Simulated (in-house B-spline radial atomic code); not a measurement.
# Ti: ionisation energy by several methods

Aim: the ionisation energy of Ti by several methods, each as the difference of two self-consistent energies (Ti and the next ion, [Ar] 3d2 4s1).

Program: in-house B-spline radial atomic code version 1. Level of theory: non-relativistic, several functionals, spin-polarised; spherical all-electron atom at the radial basis limit. These are calculated values, not measurements, unless marked.

## Step 1: What is computed

```
element       : titanium (Z = 22)
charge        : 0
electrons     : 22
configuration : [Ar] 3d2 4s2
nucleus       : point
```

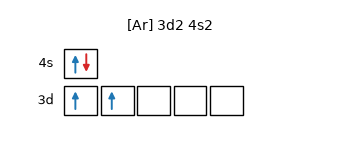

Outer shells as boxes.

Where spins are not typed, each open shell is filled with up spins first.

## Step 2: LDA (PW92)

Input settings:

```ini
Z = 22
electrons = 22.0
configuration = [Ar] 3d2 4s2
hamiltonian = nr
method = lda,pw
spin_polarised = True
```

## Step 3: BLYP

Input settings:

```ini
Z = 22
electrons = 22.0
configuration = [Ar] 3d2 4s2
hamiltonian = nr
method = b88,lyp
spin_polarised = True
```

## Step 4: r2SCAN

Input settings:

```ini
Z = 22
electrons = 22.0
configuration = [Ar] 3d2 4s2
hamiltonian = nr
method = r2scan
spin_polarised = True
```

## Step 5: PBE

Input settings:

```ini
Z = 22
electrons = 22.0
configuration = [Ar] 3d2 4s2
hamiltonian = nr
method = pbe,pbe
spin_polarised = True
```

## Step 6: LDA (VWN5)

Input settings:

```ini
Z = 22
electrons = 22.0
configuration = [Ar] 3d2 4s2
hamiltonian = nr
method = lda,vwn
spin_polarised = True
```

## Step 7: SCAN

Input settings:

```ini
Z = 22
electrons = 22.0
configuration = [Ar] 3d2 4s2
hamiltonian = nr
method = scan,scan
spin_polarised = True
```

## Step 8: exchange-only LDA

Input settings:

```ini
Z = 22
electrons = 22.0
configuration = [Ar] 3d2 4s2
hamiltonian = nr
method = lda,
spin_polarised = True
```

## Step 9: AM05

Input settings:

```ini
Z = 22
electrons = 22.0
configuration = [Ar] 3d2 4s2
hamiltonian = nr
method = am05
spin_polarised = True
```

**Question.** The tabulated ionisation energy is 6.82812 ± 1.2e-05 eV (measured; NIST Atomic Spectra Database). What does each method give, and which comes nearest?

The runs gave:

| method | rung | total energy (hartree) | ΔSCF (eV) | −ε highest (eV) | ΔSCF less tabulated (eV) |
| --- | --- | --- | --- | --- | --- |
| LDA (PW92) | LDA | -847.2954 | 6.885 | 4.268 (4s down) | +0.056 |
| LDA (VWN5) | LDA | -847.3035 | 6.878 | 4.262 (4s down) | +0.050 |
| exchange-only LDA | LDA | -845.5307 | 5.572 | 3.274 (4s down) | -1.256 |
| BLYP | GGA | -849.3724 | 6.773 | 4.059 (4s down) | -0.055 |
| PBE | GGA | -849.1090 | 6.657 | 4.142 (4s down) | -0.171 |
| AM05 | GGA | -847.4435 | 6.566 | 4.073 (4s down) | -0.262 |
| r2SCAN | meta-GGA | -849.2762 | 6.381 | 4.209 (4s down) | -0.447 |
| SCAN | meta-GGA | -849.3863 | 6.396 | 4.218 (4s down) | -0.432 |

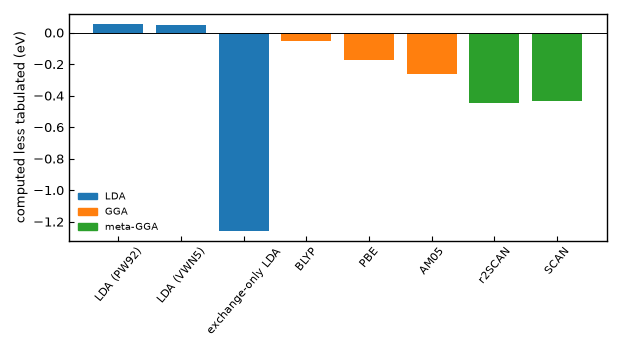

Error of each method against the tabulated value; one colour a rung.

What this shows: The tabulated ionisation energy is 6.82812 ± 1.2e-05 eV (measured; NIST Atomic Spectra Database). LDA (VWN5) comes nearest (+0.050 eV) and exchange-only LDA is farthest (-1.256 eV, 18 %). Mean absolute error by rung (exchange-only levels left out): LDA 0.05 eV, GGA 0.16 eV, meta-GGA 0.44 eV. These runs lack relativity altogether, which can outweigh the gaps between the methods, so the nearest may be so by luck. PBE is off by -0.171 eV. Open shells are averaged (over orientations, and over spins where the run is restricted), while tables refer to the lowest levels. For the semilocal functionals minus the highest level recovers only 59 to 66 % of their own ΔSCF value, a mark of self-interaction.

**Sources of the measured values.**

NIST Atomic Spectra Database reports: ionisation energy of Ti 6.82812 eV.

Time and hardware: 8 timed runs behind this took 0.14 to 1.1 s of wall time each (median 0.17 s), on one thread (processor not recorded).
